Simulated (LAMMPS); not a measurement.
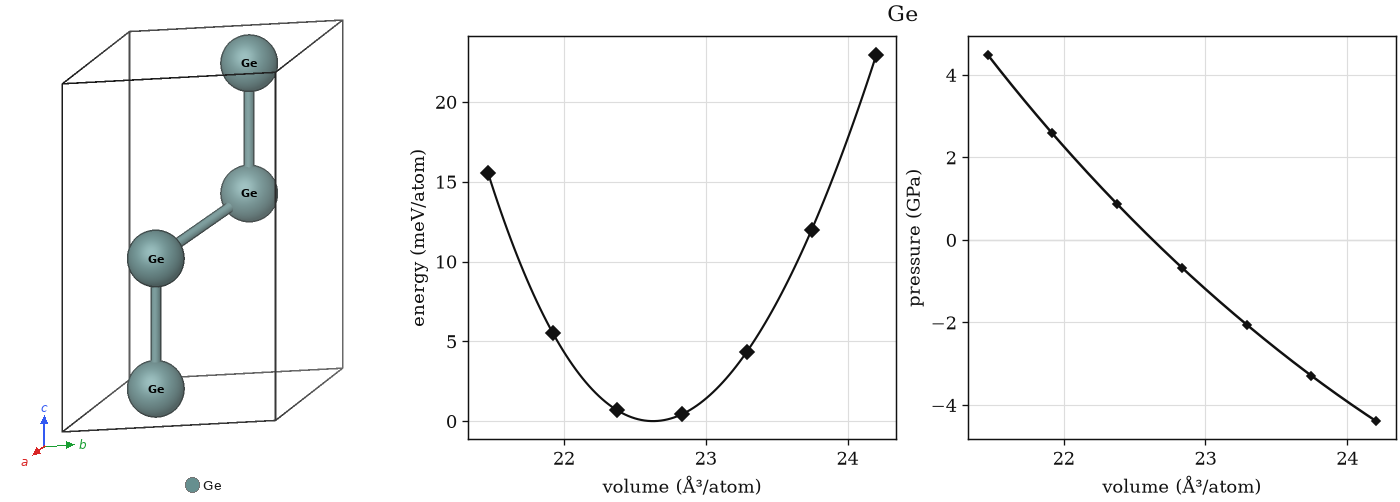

Plotted: energy and pressure against volume for Ge, space group P6_3/mmc (No. 194). The conventional cell is drawn beside the plot.

The given structure:
```yaml
crystal:
  lattice:
    - [3.99759, 0.00000, 0.00000]
    - [-1.99879, 3.46201, 0.00000]
    - [0.00000, 0.00000, 6.59938]
  atoms:
    - { symbol: Ge, position: [0.33333, 0.66667, 0.93710] }
    - { symbol: Ge, position: [0.66667, 0.33333, 0.43710] }
    - { symbol: Ge, position: [0.33333, 0.66667, 0.56290] }
    - { symbol: Ge, position: [0.66667, 0.33333, 0.06290] }
```

Computed with LAMMPS 22 Jul 2025 update 4: interatomic potential or force field; energies at scaled volumes of the given cell, shape and fractions fixed unless a setting frees them, counted from the fit's minimum, third-order Birch-Murnaghan fit.

- method: Tersoff
- potentials: SiCGe.tersoff

### How stiff is the solid, and where is its volume at rest?

A third-order Birch–Murnaghan fit gives V0 = 22.63 Å³/atom, B0 = 75.7 GPa and B′ = 4.4.

### How does the pressure vary with volume?

It falls from 4.49 GPa at volume 21.46 Å³/atom to −4.39 GPa at 24.20 Å³/atom, and changes sign near 22.63 Å³/atom.

Keep in mind: shape and atomic fractions are frozen while scaling, which makes layered, chain and framework solids too stiff.

Run time: the LAMMPS run behind this needed 0.09 s of wall time on one thread of Arm Neoverse V1. The command was `lmp -in in.lammps -log none -nocite`. The host was shared with other jobs.
